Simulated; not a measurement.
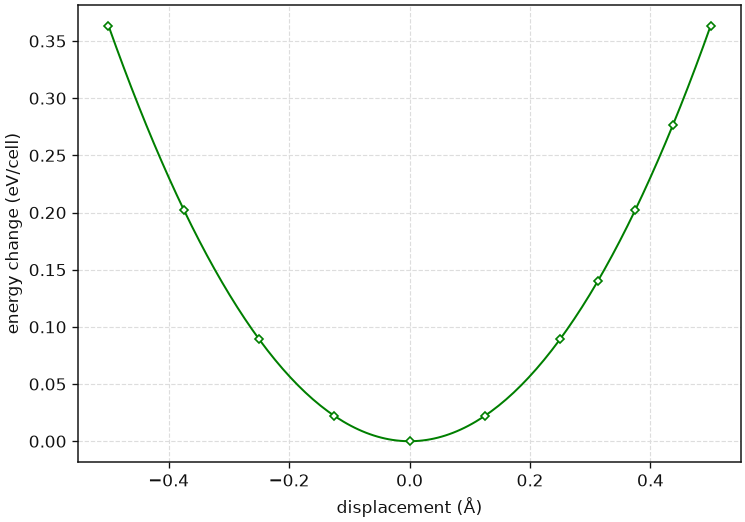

The plot gives the computed energy change against displacement for CsO, space group Immm (No. 71).

Structure:
```xyz
4
Lattice="-2.1610 3.2150 3.7585 2.1610 -3.2150 3.7585 2.1610 3.2150 -3.7585" Properties=species:S:1:pos:R:3 pbc="T T T"
Cs    0.0000    0.0000    1.8793
Cs    0.0000    0.0000    5.6378
O     0.0000    3.9866    0.0000
O     0.0000    2.4434    0.0000
```

How it was computed, with an electronic-structure code: all atoms of one element of a crystal moved along a line, all else fixed, by plane-wave density functional theory with PAW datasets, free energies less that of the undisturbed cell, pressure positive in compression; scalar-relativistic. Level: r2SCAN, no spin polarisation.

- wave cutoff: 500 eV
- k mesh: 8×8×8
- occupations: Gaussian
- smearing width: 0.05 eV
- k shift: (0, 0, 0) (mesh steps)
- start: as given
- moved element: Cs
- direction: (0.7071, 0.7071, 0) (Cartesian unit vector)

The points at displacement −0.375, −0.125, 0.25 and 0.5 follow from computed ones by symmetry.

From this curve and the settings, what does the calculation give for the force along the direction (sum over moved atoms), pressure and gap on the k mesh at the same points?

The force along the direction (sum over moved atoms) falls from 1.48 eV/Å at displacement −0.5000 Å to −1.48 eV/Å at 0.5000 Å, and changes sign near 0.00 Å. The pressure goes from 1.489 GPa at displacement −0.5000 Å to 1.489 GPa at 0.5000 Å, not monotonically, with a low of −0.555 GPa at 0.0000 Å, and changes sign near −0.26 Å and 0.26 Å. The gap on the k mesh stays open and runs from 2.119 eV at displacement −0.5000 Å to 2.119 eV at 0.5000 Å, with its largest value, 2.222 eV, at 0.0000 Å.

```json
{"displacement (Å)": "-0.5000", "force along the direction (sum over moved atoms) (eV/Å)": "1.48", "pressure (GPa)": "1.489", "gap on the k mesh (eV)": "2.119"}
{"displacement (Å)": "-0.3750", "force along the direction (sum over moved atoms) (eV/Å)": "1.09", "pressure (GPa)": "0.611", "gap on the k mesh (eV)": "2.184"}
{"displacement (Å)": "-0.2500", "force along the direction (sum over moved atoms) (eV/Å)": "0.72", "pressure (GPa)": "-0.032", "gap on the k mesh (eV)": "2.216"}
{"displacement (Å)": "-0.1250", "force along the direction (sum over moved atoms) (eV/Å)": "0.36", "pressure (GPa)": "-0.423", "gap on the k mesh (eV)": "2.220"}
{"displacement (Å)": "0.0000", "force along the direction (sum over moved atoms) (eV/Å)": "0.00", "pressure (GPa)": "-0.555", "gap on the k mesh (eV)": "2.222"}
{"displacement (Å)": "0.1250", "force along the direction (sum over moved atoms) (eV/Å)": "-0.36", "pressure (GPa)": "-0.423", "gap on the k mesh (eV)": "2.220"}
{"displacement (Å)": "0.2500", "force along the direction (sum over moved atoms) (eV/Å)": "-0.72", "pressure (GPa)": "-0.032", "gap on the k mesh (eV)": "2.216"}
{"displacement (Å)": "0.3125", "force along the direction (sum over moved atoms) (eV/Å)": "-0.91", "pressure (GPa)": "0.259", "gap on the k mesh (eV)": "2.215"}
{"displacement (Å)": "0.3750", "force along the direction (sum over moved atoms) (eV/Å)": "-1.09", "pressure (GPa)": "0.611", "gap on the k mesh (eV)": "2.184"}
{"displacement (Å)": "0.4375", "force along the direction (sum over moved atoms) (eV/Å)": "-1.29", "pressure (GPa)": "1.022", "gap on the k mesh (eV)": "2.149"}
{"displacement (Å)": "0.5000", "force along the direction (sum over moved atoms) (eV/Å)": "-1.48", "pressure (GPa)": "1.489", "gap on the k mesh (eV)": "2.119"}
```

Limits of the calculation: reference crystal is not relaxed.

Cost: 7 of the runs behind this (r2SCAN single point; inputs of 4 atoms) took 34 to 76 s of wall time each (median 72 s), on one thread of Arm Neoverse V1. Launch command: `dft run input.yaml --threads 1 --pin off --max-ram 2560MiB --backend cpu --events-out ev --progress --plain --runs-dir out`. The hosts were shared, so the times are rough. The program was a development build.
